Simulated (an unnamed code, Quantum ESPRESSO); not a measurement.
# BP: heat capacity C_V against temperature, fitted and tested on a withheld row

System: BP, 1 B and 1 P in the cell, space group F-43m. Cell as run: a = 3.173, b = 3.173, c = 3.173 Å, angles 60.0, 60.0, 60.0°, 2 atoms.

Method: DFT LDA, scalar-relativistic, plane waves, PseudoDojo norm-conserving pseudopotentials (Quantum ESPRESSO 7.5). Settings shared by all rows: cutoff 76 Ry, 8×8×8 k-mesh, fixed occupations, 4×4×4 q-mesh, acoustic sum rule “simple”, DOS mesh 17×17×17. QE PseudoDojo and the unnamed code, PAW differ by 1.2 cm⁻¹ in the root mean square and by 2.2 cm⁻¹ at most, 0.3 % of the highest mode compared (acoustic modes at Γ left out; ph.x's values are those before the sum rule); the two use different potentials, and the cell was not relaxed for the second set. These are harmonic frequencies at zero temperature: anharmonic shifts and linewidths and thermal expansion are left out. The unnamed code's log warns that force constants on this k mesh are to be taken as unconverged, an error that the frequencies of both programs share.

Harmonic thermodynamic functions per atom, summed over the density of states scaled to three modes an atom; melting is ignored.

Results; the value marked ? is withheld:

```tsv
temperature (K)	heat capacity C_V (J/mol-atom/K)
0	0.00
50	0.37
100	2.91
200	9.35
300	14.48
400	17.83
500	19.91
600	21.24
700	?
800	22.74
900	23.17
1000	23.49
```

Q: What heat capacity C_V should the row at temperature = 700 K hold? Fit a suitable law to the other rows.

**Law.** At high temperature the harmonic heat capacity approaches 3R as C_V = 3R (1 − Θ²/20T²), a straight line in 1/T², with Θ the second-moment Debye temperature. Only rows above 0.85 × 3R are used. In symbols, C_V = c0 + c1 (10⁴/T²), with heat capacity C_V in J/mol-atom/K.

**Fit.** Least squares on 4 rows: the means are 0.0164372 for 10⁴/T² and 22.66 for the value; the sums about the means are Sxx = 1.8745e-4 and Sxy = -0.0235983. So c1 = Sxy/Sxx = -125.892 and c0 = 22.66 − c1 × 0.0164372 = 24.7293.

```tsv
temperature (K)	10⁴/T²	computed	fit	computed − fit
600	0.027778	21.24	21.232	0.008
800	0.015625	22.74	22.762	-0.022
900	0.012346	23.17	23.175	-0.005
1000	0.01	23.49	23.470	0.020
```

The intercept, 24.73, stands against 3R = 24.94 J/(mol K). From the slope, Θ = √(−20 × 10⁴ c1 / c0) = 1010 K. The 1/T⁴ term that the line leaves out flattens the slope, so this Θ is somewhat low.

**Prediction.** At temperature = 700 K, 10⁴/T² = 0.020408, so the law predicts 22.160 J/mol-atom/K. The computed value is 22.13 J/mol-atom/K, 0.030 below the prediction (0.1 % of it). The row lies between fitted rows, so this is an interpolation. The miss is 1.9 times the rms residual of the fit, 0.016.

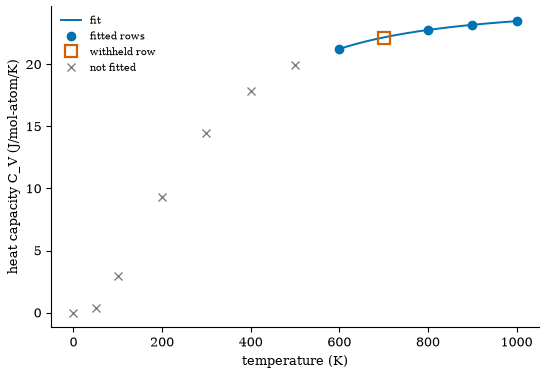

The rows, the fitted law and the withheld row.

Wall times in the study that this comes from, which may hold more runs than are used here (LDA, BP, 2 atoms, k-mesh 8×8×8, cutoff 76 Ry), on shared hosts:

| program | run | q-mesh | hardware | wall time |
| --- | --- | --- | --- | --- |
| Quantum ESPRESSO's pw.x | SCF | – | 2 MPI ranks of Arm Neoverse V1 | 4.9 s |
| Quantum ESPRESSO's ph.x | phonons by linear response | 4×4×4 | 2 MPI ranks of Arm Neoverse V1 | 33 min |
| Quantum ESPRESSO's matdyn.x | phonon density of states | 4×4×4 | 1 thread of Arm Neoverse V1 | 9.6 s |

Each time is that of one step. Some steps read the files of earlier runs, which need not all be listed here.

[Host names and launcher messages were left out of these logs when they were recorded.]

[Logs are printed without paths, hosts, clocks, repeated set-up lines and the standing remarks that a program may print on its own settings, such as how far it seeks lower states.]

[Hosts, paths, dates, database ids (printed as entryN), source tags and the programs' standing remarks are cut or masked in the printed files.]
